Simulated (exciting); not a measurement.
# Sb (P-1) in exciting: reference runs

Aim: a first look at Sb with PBEsol, on the cell as given.

Program: exciting sodium. These are calculated values, not measurements. Logs are shortened: lines on timing, memory, paths and dates and some standing lists are left out, and cuts for length are marked.

## 1. The crystal as given

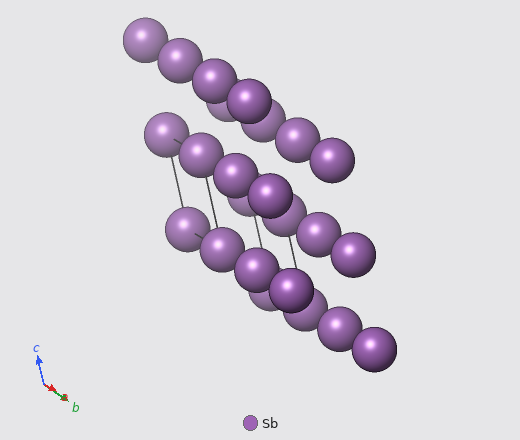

The structure, seen slightly off an axis (antimony purple).

This isn't the form of Sb at room conditions, which is rhombohedral.

## 2. Single point, PBEsol

The input, input.xml:

```xml
<input>
  <title>Sb</title>
  <structure speciespath="./" tshift="false">
    <crystal scale="1">
      <basevect>-3.013871057067 2.931446097902 5.154543041159</basevect>
      <basevect>2.923816631030 -2.957280392573 5.117209725224</basevect>
      <basevect>3.052695385811 2.996104721317 -5.169561374973</basevect>
    </crystal>
    <species speciesfile="Sb.xml" rmt="2.3">
      <atom coord="0.000000000000 0.000000000000 0.000000000000"/>
    </species>
  </structure>
  <groundstate do="fromscratch" ngridk="10 10 12" rgkmax="9" gmaxvr="14" lmaxapw="10" lmaxmat="10" lmaxvr="8" xctype="GGA_PBE_SOL" stype="Fermi Dirac" swidth="0.00183747" nempty="8" ValenceRelativity="iora*" epsengy="1e-05" epspot="1e-05" maxscl="60" tforce="true" outputlevel="normal"/>
</input>
```

Potentials or basis: all-electron LAPW+lo, shipped species files, valence relativity iora*.

The run is started by

```console
OMP_NUM_THREADS=1 exciting_smp
```

INFO.OUT:

```text
================================================================================
EXCITING SODIUM started
[... 10 lines left out ...]

 Lattice vectors (cartesian) :
     -3.0138710571      2.9314460979      5.1545430412
      2.9238166310     -2.9572803926      5.1172097252
      3.0526953858      2.9961047213     -5.1695613750

 Reciprocal lattice vectors (cartesian) :
     -0.0015146183      1.0615633420      0.6143521746
      1.0567870604     -0.0053484918      0.6209471382
      1.0445748616      1.0531850167      0.0118068342

 Unit cell volume                           :     181.9211398877
 Brillouin zone volume                      :       1.3635040633

 Species :    1 (Sb)
     parameters loaded from                 :    Sb.xml
     name                                   :    antimony
     nuclear charge                         :     -51.00000000
     electronic charge                      :      51.00000000
     atomic mass                            :  221954.90190000
     muffin-tin radius                      :       2.30000000
     # of radial points in muffin-tin       :     400

     atomic positions (lattice) :
       1 :   0.00000000  0.00000000  0.00000000

 Total number of atoms per unit cell        :       1

 Spin treatment                             :    spin-unpolarised

 Number of Bravais lattice symmetries       :       2
 Number of crystal symmetries               :       2

 k-point grid                               :      10   10   12
 Total number of k-points                   :     604
 k-point set is reduced with crystal symmetries

 R^MT_min * |G+k|_max (rgkmax)              :       9.00000000
 Species with R^MT_min                      :       1 (Sb)
 Maximum |G+k| for APW functions            :       3.91304348
 Maximum |G| for potential and density      :      14.00000000

 G-vector grid sizes                        :      30    30    30
 Total number of G-vectors                  :    8431

 Maximum angular momentum used for
     APW functions                          :      10
     computing H and O matrix elements      :      10
     potential and density                  :       8
     inner part of muffin-tin               :       2

 Total nuclear charge                       :     -51.00000000
 Total electronic charge                    :      51.00000000
 Total core charge                          :      36.00000000
 Total valence charge                       :      15.00000000

 Number of empty states                     :       8
 Total number of valence states             :      16

 Maximum Hamiltonian size                   :     209
 Maximum number of plane-waves              :     195
 Total number of local-orbitals             :      14

 Exchange-correlation type                  :      22
     PBEsol, Phys. Rev. Lett. 100, 136406 (2008)
     Generalised gradient approximation (GGA)

 Smearing scheme                            :    Fermi-Dirac
 Smearing width                             :       0.00183747

 Using multisecant Broyden potential mixing
[... 16 lines left out ...]
+ SCF iteration number :    1                                                  +
++++++++++++++++++++++++++++++++++++++++++++++++++++++++++++++++++++++++++++++++
 Total energy                               :     -6478.90396063
 _______________________________________________________________
 Fermi energy                               :         0.29418544
 Kinetic energy                             :      6839.47265826
 Coulomb energy                             :    -13150.51091149
 Exchange energy                            :      -164.74150721
 Correlation energy                         :        -3.12420019

 DOS at Fermi energy (states/Ha/cell)       :        17.81087673

 Electron charges :
     core                                   :        36.00000000
     core leakage                           :         0.00381474
     valence                                :        15.00000000
     interstitial                           :         2.93368353
     charge in muffin-tin spheres :
                  atom     1    Sb          :        48.06631647
     total charge in muffin-tins            :        48.06631647
     total charge                           :        51.00000000

++++++++++++++++++++++++++++++++++++++++++++++++++++++++++++++++++++++++++++++++
+ SCF iteration number :    2                                                  +
++++++++++++++++++++++++++++++++++++++++++++++++++++++++++++++++++++++++++++++++
 Total energy                               :     -6479.76630575
 _______________________________________________________________
 Fermi energy                               :         0.29152661
 Kinetic energy                             :      6838.89176649
 Coulomb energy                             :    -13150.77754981
 Exchange energy                            :      -164.75619906
 Correlation energy                         :        -3.12432337

 DOS at Fermi energy (states/Ha/cell)       :        18.09745988

 Electron charges :
     core                                   :        36.00000000
     core leakage                           :         0.00379131
     valence                                :        15.00000000
     interstitial                           :         2.92657133
     charge in muffin-tin spheres :
                  atom     1    Sb          :        48.07342867
     total charge in muffin-tins            :        48.07342867
     total charge                           :        51.00000000
[... 225 lines left out ...]
 RMS change in effective potential (target) :  0.201417E-08  ( 0.100000E-04)
 Absolute change in total energy   (target) :  0.540129E-05  ( 0.100000E-04)
 Charge distance                   (target) :  0.675842E-08  ( 0.100000E-04)
 Abs. change in max-nonIBS-force   (target) :   0.00000      ( 0.500000E-04)

++++++++++++++++++++++++++++++++++++++++++++++++++++++++++++++++++++++++++++++++
+ SCF iteration number :   11                                                  +
++++++++++++++++++++++++++++++++++++++++++++++++++++++++++++++++++++++++++++++++
 Total energy                               :     -6480.82331870
 _______________________________________________________________
 Fermi energy                               :         0.28434533
 Kinetic energy                             :      6837.96504525
 Coulomb energy                             :    -13150.89491308
 Exchange energy                            :      -164.76905136
 Correlation energy                         :        -3.12439951

 DOS at Fermi energy (states/Ha/cell)       :        18.69100986

 Electron charges :
     core                                   :        36.00000000
     core leakage                           :         0.00376276
     valence                                :        15.00000000
     interstitial                           :         2.91490087
     charge in muffin-tin spheres :
                  atom     1    Sb          :        48.08509913
     total charge in muffin-tins            :        48.08509913
     total charge                           :        51.00000000

 RMS change in effective potential (target) :  0.265793E-08  ( 0.100000E-04)
 Absolute change in total energy   (target) :  0.175563E-06  ( 0.100000E-04)
 Charge distance                   (target) :  0.625497E-09  ( 0.100000E-04)
 Abs. change in max-nonIBS-force   (target) :   0.00000      ( 0.500000E-04)

++++++++++++++++++++++++++++++++++++++++++++++++++++++++++++++++++++++++++++++++
| Convergency criteria checked for the last 2 iterations                       +
| Convergence targets achieved. Performing final SCF iteration                 +
++++++++++++++++++++++++++++++++++++++++++++++++++++++++++++++++++++++++++++++++
 Total energy                               :     -6480.82331837
 _______________________________________________________________
 Fermi energy                               :         0.28434533
 Kinetic energy                             :      6837.96504530
 Coulomb energy                             :    -13150.89491281
 Exchange energy                            :      -164.76905134
 Correlation energy                         :        -3.12439950

 DOS at Fermi energy (states/Ha/cell)       :        18.69101056

 Electron charges :
     core                                   :        36.00000000
     core leakage                           :         0.00376276
     valence                                :        15.00000000
     interstitial                           :         2.91490087
     charge in muffin-tin spheres :
                  atom     1    Sb          :        48.08509913
     total charge in muffin-tins            :        48.08509913
     total charge                           :        51.00000000

++++++++++++++++++++++++++++++++++++++++++++++++++++++++++++++++++++++++++++++++
+ Self-consistent loop stopped                                                 +
++++++++++++++++++++++++++++++++++++++++++++++++++++++++++++++++++++++++++++++++
 STATE.OUT is written

--------------------------------------------------------------------------------
- Writing atomic positions and forces                                          -
--------------------------------------------------------------------------------

 Atomic positions (lattice) :
 atom     1  Sb  :     0.00000000    0.00000000    0.00000000

 Total atomic forces including IBS (cartesian) :
 atom     1  Sb  :     0.00000000    0.00000000    0.00000000

 Atomic force components including IBS (cartesian) :
 atom     1  Sb  :     0.00000000    0.00000000    0.00000000   HF force
                 :     0.00000000    0.00000000    0.00000000   core correction
                 :     0.00000000    0.00000000    0.00000000   IBS correction

********************************************************************************
* Groundstate module stopped                                                   *
********************************************************************************

--------------------------------------------------------------------------------
- CAUTION! Warnings have been written in file WARNING.OUT !                    -
--------------------------------------------------------------------------------
================================================================================
| EXCITING SODIUM stopped                                                      =
================================================================================
```

Wall time 4 min (1 thread of Arm Neoverse V1, shared host); peak memory 0.11 GiB.

Results:

* Free energy: -176352.1920 eV
* Band gap on the k mesh: none (metal or under the smearing width)
* All electrons inside the program's atomic spheres: Sb 48.09 (radii Sb 2.3 bohr)

Caveat: the log's total energy holds no entropy term; the free energy is that total less TS from the occupations. The run has no spin-orbit coupling, so splittings on Sb are missing.
